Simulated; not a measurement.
# V_Mg in Li₆MgBr₈ by PBEsol and r²SCAN

A Mg vacancy (V_Mg) in Li₆MgBr₈ (Fm3̄m), in a supercell of 60 atoms, run with PBEsol and with r²SCAN, both on PBEsol geometries, the first with 2 × 2 × 2 k-points, the second with 1 × 1 × 1 k-points. Chemical potentials are those of the pure elements in each functional. For Mg this is the Mg-rich limit, where the defect costs the most; other conditions shift all charge states alike. Each panel has its own valence edge at zero. The table lists the levels that lie inside the gap in both.

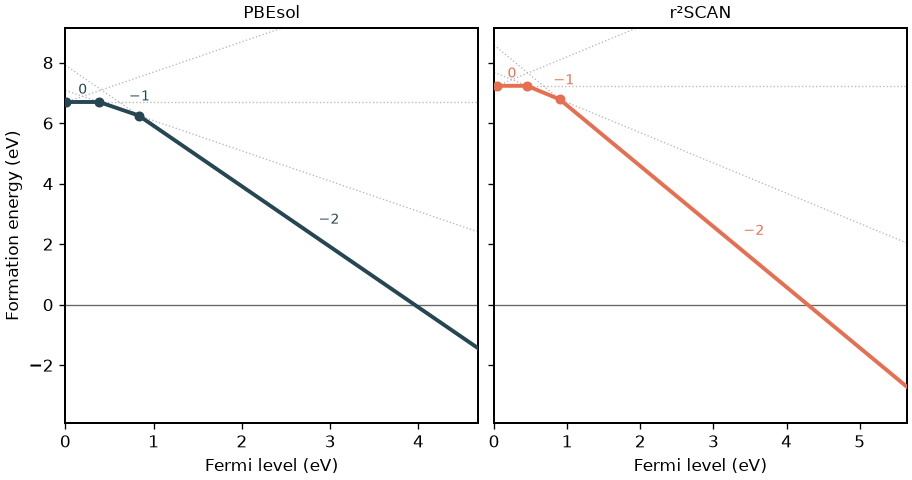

| level above the valence edge (eV) | PBEsol | r²SCAN |
| --- | --- | --- |
| ε(0/−1) | 0.38 | 0.45 |
| ε(−1/−2) | 0.83 | 0.90 |
| gap | 4.68 | 5.65 |

The gap opens from 4.68 eV in PBEsol to 5.65 eV in r²SCAN. Through the gap the lowest state goes +1 → 0 → −1 → −2 in both. Of the levels inside both gaps, counted from each one's valence edge, ε(0/−1) moves the most, up by 0.07 eV. Under these conditions the neutral defect costs 6.70 eV in PBEsol and 7.23 eV in r²SCAN. The k-points differ too, so differences of a tenth of an eV needn't come from the functional. Charge states from +1 to −2 were run. Levels within about 0.2 eV of a band edge can't be told from shallow ones in a cell of 60 atoms. Where a line runs below zero the crystal would take up the defect until the Fermi level has moved. Dotted lines continue the other charge states. Whether Li₆MgBr₈ takes this structure at room conditions isn't tested here.

Unless a measurement is named, the values are calculated.

Wall times in the study that this comes from, which may hold more runs than are used here, all on 4 threads of Intel Xeon 6975P-C (Granite Rapids), shared host:

| run | level | formula | atoms | charge | k-mesh | cutoff | runs | wall time |
| --- | --- | --- | --- | --- | --- | --- | --- | --- |
| relaxation of atoms | PBEsol | Li24Mg3Br32 | 59 | -2 to 0 | 1×1×1 | 420 eV | 2 | 25 to 31 s each |
| relaxation of atoms | PBEsol, spin-polarised | Li24Mg3Br32 | 59 | -1 to +1 | 1×1×1 | 420 eV | 4 | 66 s to 2 min each |
| relaxation of atoms | PBEsol | Li6MgBr8 | 60 | 0 | 1×1×1 | 420 eV | 1 | 8.8 s |
| SCF and bands | PBEsol | Li6MgBr8 | 15 | 0 | 5×5×5 | 420 eV | 2 | 11 to 13 s each |
| SCF, from a saved state | PBEsol | Li24Mg3Br32 | 59 | -2 to 0 | 2×2×2 | 420 eV | 6 | 38 to 59 s each |
| SCF and fields at the nuclei, from a saved state | PBEsol, spin-polarised | Li24Mg3Br32 | 59 | -1 to +1 | 2×2×2 | 420 eV | 4 | 98 s to 2.4 min each |
| SCF | PBEsol | Li6MgBr8 | 60 | 0 | 2×2×2 | 420 eV | 1 | 8.3 s |
| place-levels (post-processing) | PBEsol | Li24Mg3Br32 | 59 | 0 | – | – | 1 | 0.71 s |
| SCF | r2SCAN | Li24Mg3Br32 | 59 | -2 to 0 | 1×1×1 | 500 eV | 2 | 16 to 36 s each |
| SCF | r2SCAN, spin-polarised | Li24Mg3Br32 | 59 | -1 to +1 | 1×1×1 | 500 eV | 4 | 62 to 85 s each |
| SCF | r2SCAN | Li6MgBr8 | 60 | 0 | 1×1×1 | 500 eV | 1 | 12 s |
| SCF and bands | r2SCAN | Li6MgBr8 | 15 | 0 | 5×5×5 | 500 eV | 1 | 18 s |
| place-levels (post-processing) | r2SCAN | Li24Mg3Br32 | 59 | 0 | – | – | 1 | 0.35 s |

Each time is that of one step. Some steps read the files of earlier runs, which need not all be listed here.
